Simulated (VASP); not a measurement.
# Core-hole spectrum of BaTiO3, part 2 of 2

Aim: an X-ray absorption edge of BaTiO3 by the supercell core-hole method. The cell has space group R3m. The start is a cell from a database of measured crystal structures.

VASP 6.6.1, plane waves and PAW; the level of theory is named at each step.

Still holding for the runs below: This run has no spin polarisation, although Ti can carry a moment.

So far. Step 3 (L2,3 edge, Wyckoff site Ti a, full hole): The smoothed xx curve reaches a tenth of its top at about 445 eV.

## (4) L2,3 edge, Wyckoff site Ti a, no hole

This step: supercell core-hole method, LDA, no hole, no spin polarisation; plane waves and PAW (Ti_sv, Ba_sv_GW, Ti_sv, O) (VASP 6.6.1).

With CLZ = 0 the final states feel no hole, which shows what the hole does. NBANDS covers the range above the edge.

Input file INCAR:

```
SYSTEM = BaTiO3
PREC = Accurate
ENCUT = 400
EDIFF = 1E-06
NELM = 100
ISMEAR = 0
SIGMA = 0.05
LREAL = .FALSE.
ALGO = Normal
GGA = CA
NBANDS = 120
LASPH = .TRUE.
LWAVE = .FALSE.
LCHARG = .FALSE.
KPAR = 2
ICORELEVEL = 2
CLNT = 1
CLN = 2
CLL = 1
CLZ = 0
CH_LSPEC = .TRUE.
CH_NEDOS = 1500
CH_SIGMA = 0.5
```

Input file POSCAR:

```
BaTiO3
1.0
   -2.8273666084      4.8971426173      0.0000000000
    2.8273666084      4.8971426173      0.0000000000
    0.0000000000     -3.2647617448     -4.6367869864
Ti Ba Ti O
1 2 1 6
Direct
    0.2577500000      0.2577500000      0.7732500000
    0.5000000000      0.5000000000      0.5000000000
    0.0000000000      0.0000000000      0.0000000000
    0.7577500000      0.7577500000      0.2732500000
    0.0001500000      0.4912500000      0.9826500000
    0.5001500000      0.9912500000      0.4826500000
    0.4912500000      0.0001500000      0.9826500000
    0.9912500000      0.5001500000      0.4826500000
    0.4912500000      0.4912500000      0.9826500000
    0.9912500000      0.9912500000      0.4826500000
```

Input file KPOINTS:

```
Automatic mesh
0
Gamma
3 3 3
0 0 0
```

PAW data sets: Ti_sv, Ba_sv_GW, Ti_sv and O (PBE family, release 64).

Launch:

```sh
$ mpirun -np 8 vasp_std
```

What it wrote:

```text
[banner, memory and clock lines left out]
running    8 mpi-ranks, on    1 nodes
 distrk:  each k-point on    4 cores,    2 groups
 distr:  one band on    1 cores,    4 groups

 POSCAR found type information on POSCAR TiBaTiO
 POSCAR found :  4 types and      10 ions
 [... a notice as in an earlier step ...]

 [... a notice as in an earlier step ...]

 LDA part: xc-table for (Slater(with rela. corr.)+CA(PZ))
 , standard interpolation
 POSCAR, INCAR and KPOINTS ok, starting setup
 FFT: planning ... GRIDC
 FFT: planning ... GRID_SOFT
 FFT: planning ... GRID
 WAVECAR not read
 entering main loop
       N       E                     dE             d eps       ncg     rms          rms(c)
DAV:   1     0.895799768744E+03    0.89580E+03   -0.23068E+04  1440   0.623E+02
DAV:   2     0.171998091173E+02   -0.87860E+03   -0.76386E+03  1480   0.238E+02
DAV:   3    -0.101711906046E+03   -0.11891E+03   -0.11317E+03  1608   0.924E+01
DAV:   4    -0.111937182830E+03   -0.10225E+02   -0.99470E+01  2600   0.237E+01
DAV:   5    -0.112170244282E+03   -0.23306E+00   -0.23285E+00  2056   0.359E+00    0.332E+01
DAV:   6    -0.932467590867E+02    0.18923E+02   -0.15892E+01  2032   0.313E+01    0.132E+01
DAV:   7    -0.922202408364E+02    0.10265E+01   -0.62524E+00  1800   0.126E+01    0.105E+01
DAV:   8    -0.918261684803E+02    0.39407E+00   -0.70439E-01  1848   0.389E+00    0.627E+00
DAV:  10    -0.917058912508E+02    0.94109E-01   -0.11515E-01  1728   0.193E+00    0.135E+00
DAV:  11    -0.916893977155E+02    0.16494E-01   -0.16725E-02  2112   0.889E-01    0.532E-01
DAV:  12    -0.916900040651E+02   -0.60635E-03   -0.61319E-03  1912   0.218E-01    0.403E-01
DAV:  13    -0.916887097557E+02    0.12943E-02   -0.67880E-04  1856   0.190E-01    0.216E-01
DAV:  14    -0.916885644250E+02    0.14533E-03   -0.27246E-04  2320   0.805E-02    0.123E-01
DAV:  15    -0.916885511115E+02    0.13314E-04   -0.16645E-04  1936   0.431E-02    0.938E-02
DAV:  16    -0.916885470251E+02    0.40863E-05   -0.79463E-06  1992   0.104E-02    0.733E-02
DAV:  17    -0.916885404990E+02    0.65261E-05   -0.31361E-06  1744   0.531E-03    0.505E-02
DAV:  18    -0.916885352615E+02    0.52374E-05   -0.16271E-05  1656   0.927E-03    0.593E-03
DAV:  19    -0.916885350377E+02    0.22387E-06   -0.86838E-07  1632   0.250E-03
   1 F= -.91688535E+02 E0= -.91688535E+02  d E =-.250784E-30
 Starting Core_Hole_Spec
 Ending Core_Hole_Spec
```

Run time: 15 s. Hardware: 8 MPI ranks of AMD EPYC 9R45, shared host; peak memory 1.2 GiB; 1.7 min of CPU time.

OUTCAR, selected parts (step 4):

```text
The static configuration has the point symmetry C_3v.

 Found      6 irreducible k-points:

   NELECT =      80.0000    total number of electrons

 the core state eigenenergies are
   1-  1s  -4857.4103  2s   -526.2913  2p   -433.5549
   2-  1s -37234.8291  2s  -5872.3178  2p  -5263.5247  3s  -1227.8359  3p  -1032.7695
       3d   -749.7249  4s   -228.9800  4p   -166.0893  4d    -74.8351
   3-  1s -37234.8291  2s  -5872.3178  2p  -5263.5247  3s  -1227.8359  3p  -1032.7695
       3d   -749.7249  4s   -228.9800  4p   -166.0893  4d    -74.8351
   4-  1s  -4857.4098  2s   -526.2910  2p   -433.5545
   5-  1s   -499.2714
   6-  1s   -499.2713
   7-  1s   -499.2714
   8-  1s   -499.2713
   9-  1s   -499.2714
  10-  1s   -499.2713

 E-fermi :   5.3821

 k-point     1 :       0.0000    0.0000    0.0000
  band No.  band energies     occupation
    ...
     36       4.6203      2.00000
     37       4.6203      2.00000
     38       4.9648      2.00000
     39       4.9648      2.00000
     40       4.9833      2.00000
     41       7.3048      0.00000
     42       7.3048      0.00000
     43       7.4614      0.00000
     44       9.3097      0.00000
     45       9.4598      0.00000
    ...

 k-point     2 :       0.3333   -0.0000    0.0000
  band No.  band energies     occupation
    ...
     36       4.3827      2.00000
     37       4.4454      2.00000
     38       4.4528      2.00000
     39       4.4857      2.00000
     40       4.6460      2.00000
     41       7.7480      0.00000
     42       7.9707      0.00000
     43       7.9990      0.00000
     44       8.8084      0.00000
     45       8.9899      0.00000
    ...

  Total       -8.5511189     -8.5511189     -8.6519146      0.0000000      0.0000000      0.0000000
  in kB     -106.6992859   -106.6992859   -107.9569960      0.0000000      0.0000000      0.0000000
  external PRESSURE =    -107.1185226 kB  Pullay stress =       0.0000000 kB

 POSITION                                       TOTAL-FORCE (eV/Angst)
 -----------------------------------------------------------------------------------
      0.00000      0.00000     -3.58540        -0.000000     -0.000000      0.058180
      0.00000      3.26476     -2.31839        -0.000000      0.000000     -0.169278
      0.00000      0.00000      0.00000        -0.000000      0.000000     -0.169277
      0.00000      6.52952     -1.26700        -0.000000     -0.000000      0.058303
      1.38852     -0.80166     -4.55634         0.035636     -0.020574      0.037016
      1.38852      5.72786     -2.23795         0.035653     -0.020584      0.037008
     -1.38852     -0.80166     -4.55634        -0.035636     -0.020574      0.037016
     -1.38852      5.72786     -2.23795        -0.035653     -0.020584      0.037008
      0.00000      1.60332     -4.55634        -0.000000      0.041148      0.037016
      0.00000      8.13285     -2.23795        -0.000000      0.041168      0.037008
 -----------------------------------------------------------------------------------
    total drift:                                0.000000     -0.000014      0.000204

  FREE ENERGIE OF THE ION-ELECTRON SYSTEM (eV)
  ---------------------------------------------------
  free  energy   TOTEN  =       -91.6885350377 eV

  energy  without entropy=      -91.6885350377  energy(sigma->0) =      -91.68853504

[... 8 parts as in an earlier step ...]

[... 4 further parts left out ...]
```

This step gave:

```
free energy (TOTEN) : -91.6885 eV
Fermi energy        : 5.382 eV
pressure            : -10.71 GPa
```

The imaginary dielectric function times 10^5 has structure finer than the step of the table below, so its rows give means over 2.5 eV, whole bins alone (the curve runs from 444 to 489 eV). Peaks (eV: height): xx 449.40: 1039; zz 449.30: 1080.

Smoothed further by a Gaussian, to a width of roughly 1 to 1.2 eV in all; heights scale with one over the cell volume; the energy axis is the program's own, and the fall at its high end is where NBANDS ends. The imaginary dielectric function times 10^5 by photon energy; means over each step:

```
photon energy (eV)     xx     zz
             447.5    195    215
             450.0    729    724
             452.5    332    315
             455.0   63.4   58.8
             457.5   18.0   18.1
             460.0   13.4   16.5
             462.5   45.7   46.6
             465.0   86.2   87.0
             467.5   46.7   49.4
             470.0   36.1   36.4
             472.5   39.7   39.7
             475.0   38.4   38.9
             477.5   30.2   30.7
             480.0  0.192  0.147
             482.5      0      0
```

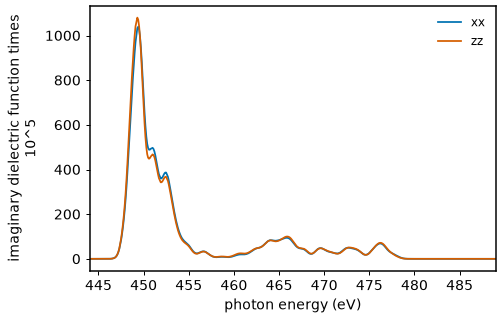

Imaginary dielectric function times 10^5 against photon energy.

The smoothed xx curve reaches a tenth of its top at about 448 eV.

## (5) Summary

This step: supercell core-hole method, LDA; plane waves and PAW (VASP 6.6.1).

No new run; the numbers come from the runs before.

Core-hole runs:

```
site       hole  cost (core minutes)
Ti a  full hole                 1.71
Ti a    no hole                    2
```

## (6) Outcome

| Item | Value |
| --- | --- |
| L2,3 edge of Ti a, full hole | xx reaches a tenth of its top at 445.43 eV on the program's axis; share within the next 5 eV of the next 20 eV: 87 % |
| L2,3 edge of Ti a, no hole | xx reaches a tenth of its top at 447.58 eV on the program's axis; share within the next 5 eV of the next 20 eV: 74 % |

**Reading.** The Ti L2,3 edge, for light polarised along x, reaches a tenth of its top at 445.43 eV on the program's axis. That mark passes over any weaker pre-edge, and only dipole transitions enter. In the charged run (full hole) weight just under or at the onset may be a state bound to the hole or the highest filled band counted as a final state; this wasn't checked, so onset and share of that run are in doubt. Share of the first 20 eV of absorption that lies within 5 eV of the onset: 74 % with no hole and 87 % with full hole. The hole draws weight to the edge. One site of the element was run (Wyckoff letter a). With 10 atoms and a 3×3×3 mesh the peak shapes still carry the imprint of the mesh, and the holes are close enough to feel one another. The fall at the high end is where NBANDS ends. The method knows neither the spin-orbit splitting of the core shell nor multiplets, so the measured edge has more structure. The other core electrons stay frozen, so neither the program's energy axis nor the change of TOTEN is an excitation energy; spectra are aligned at the onset when set beside measurement. The given cell is kept, although it stands at -10.7 GPa at LDA and ENCUT = 400 eV, which holds the mismatch of the given cell with this functional and any basis-set error. The atoms weren't relaxed and carry forces of up to 0.17 eV/Å at LDA in the cell without a hole, so the numbers belong to the given coordinates, and a relaxation would change them. Not tabulated here, as repeats of values shown or as unfit to read for their mesh, reference level or band range: gaps (L2,3 edge, supercell without a hole); pressures of a box with vacuum or a charge (L2,3 edge); core levels (L2,3 edge).

[Lines on the potential files, build, host, timing and source positions are cut from VASP's logs without a mark.]

[Logs are printed without paths, hosts, clocks, repeated set-up lines and the standing remarks that a program may print on its own settings, such as how far it seeks lower states.]

[Hosts, paths, dates, database ids (printed as entryN), source tags and the programs' standing remarks are cut or masked in the printed files.]
